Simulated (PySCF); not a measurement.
# CCSD(T)/cc-pVTZ run of HCN (hydrogen cyanide)

Aim: the vertical ionisation energy of HCN (hydrogen cyanide) at CCSD(T)/cc-pVTZ, from 2 runs. The job is set up through a Python script.

Program for the calculation: PySCF 2.14.0.

3 further runs of the same task are left out: 3 set aside as unsound or not needed.

**Experimental background.**

From NIST CCCBDB, for the gas: vertical ionisation energy 13.61 eV.

How close the calculation comes is told below.

### 1 Starting point

The species is HCN (3 atoms), meant as a singlet with charge 0. As SMILES, `C#N`. The coordinates come from a PBE0-D4/def2-TZVP relaxation.

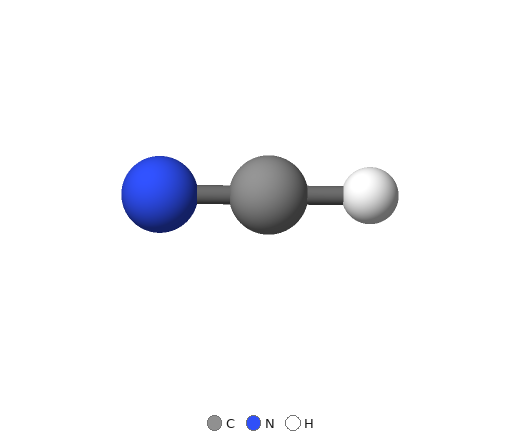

The structure, seen from a chosen angle (carbon grey, nitrogen blue, hydrogen white).

### 2 A single-point energy at CCSD(T)/cc-pVTZ

Input file geometry.xyz:

```xyz
3

C     -0.005600    -0.024400    -0.005600
N      0.252000     1.061000     0.255200
H     -0.246400    -1.036600    -0.249500
```

Input file job.py:

```python
from pyscf import gto, cc

system = gto.Mole()
system.atom = 'geometry.xyz'
system.max_memory = 1860
system.spin = 0
system.basis = 'cc-pvtz'
system.verbose = 3
system.charge = 0
system.build()

myscf = system.RHF()
myscf.conv_tol = 1e-10
myscf.kernel()
if not myscf.converged:
    myscf = myscf.newton().run(myscf.mo_coeff, myscf.mo_occ)

mycc = cc.CCSD(myscf, frozen=2)
mycc.kernel()
e_t = mycc.ccsd_t()
e_tot = mycc.e_tot + e_t
print('E(%s) = %.9f' % ('CCSD(T)', e_tot))
```

Started as:

```sh
$ OMP_NUM_THREADS=1 python job.py
```

What it wrote:

```text
converged SCF energy = -92.9089643889025
E(CCSD) = -93.25712104358163  E_corr = -0.3481566546791739
CCSD(T) correction = -0.0176376122097423
E(CCSD(T)) = -93.274758656
```

Run time: 7.2 s. Hardware: 1 thread of Arm Neoverse V1, shared host; peak memory 0.27 GiB.

### 3 The doublet cation

Input file job.py:

```python
from pyscf import gto, scf, cc

mol = gto.M(
    atom=[
    ('C', (-0.005600, -0.024400, -0.005600)),
    ('N', (0.252000, 1.061000, 0.255200)),
    ('H', (-0.246400, -1.036600, -0.249500)),
],
    basis='cc-pvtz',
    max_memory=1860,
    spin=1,
    charge=1,
    verbose=3,
)

mf = scf.UHF(mol)
mf.conv_tol = 1e-10
mf.kernel()
if not mf.converged:
    mf = mf.newton().run(mf.mo_coeff, mf.mo_occ)

mycc = cc.CCSD(mf, frozen=2)
mycc.kernel()
e_t = mycc.ccsd_t()
etot = mycc.e_tot + e_t
print(f'total energy: {etot:.8f} hartree')
```

Started as:

```sh
$ OMP_NUM_THREADS=1 python job.py
```

What it wrote:

```text
converged SCF energy = -92.4671462673201  <S^2> = 0.75553969  2S+1 = 2.005532
E(UCCSD) = -92.75722946716104  E_corr = -0.2900831998409798
UCCSD(T) correction = -0.0119835423389215
total energy: -92.76921301 hartree
```

Wall time 31 s (1 thread of Arm Neoverse V1, shared host); peak memory 1.3 GiB.

### 4 What came out

Level: CCSD(T)/cc-pVTZ, 2 core orbitals frozen.

```
                                                                  quantity         value
                                                 singlet HCN: total energy  -93.27476 Eh
                         singlet HCN: dipole moment (Hartree–Fock density)        3.26 D
                          singlet HCN: HOMO energy (Hartree–Fock orbitals)     -13.55 eV
                          singlet HCN: LUMO energy (Hartree–Fock orbitals)       3.86 eV
                        singlet HCN: HOMO–LUMO gap (Hartree–Fock orbitals)      17.41 eV
                  singlet HCN: correlation energy (2 core orbitals frozen)    -365.8 mEh
                                               singlet HCN: (T) correction    -17.64 mEh
                                                singlet HCN: T1 diagnostic         0.014
                                              doublet cation: total energy  -92.76921 Eh
doublet cation: HOMO energy (Hartree–Fock orbitals) (highest over α and β)     -23.93 eV
 doublet cation: LUMO energy (Hartree–Fock orbitals) (lowest over α and β)     -10.78 eV
               doublet cation: correlation energy (2 core orbitals frozen)    -302.1 mEh
                                            doublet cation: (T) correction    -11.98 mEh
                         doublet cation: ⟨S²⟩ of the reference determinant         0.756
                                             doublet cation: T1 diagnostic         0.014
                        vertical ionisation energy (to the doublet cation)     13.757 eV
```

What this shows: Removing an electron at fixed nuclei costs 13.76 eV (1327 kJ/mol). The measured vertical value is 13.61 eV (NIST CCCBDB): this level is 0.15 eV (1.1 %) too high. The triples (singlet HCN) make up 4.8 % of the correlation energy. The triples (doublet cation) make up 4.0 % of the correlation energy.
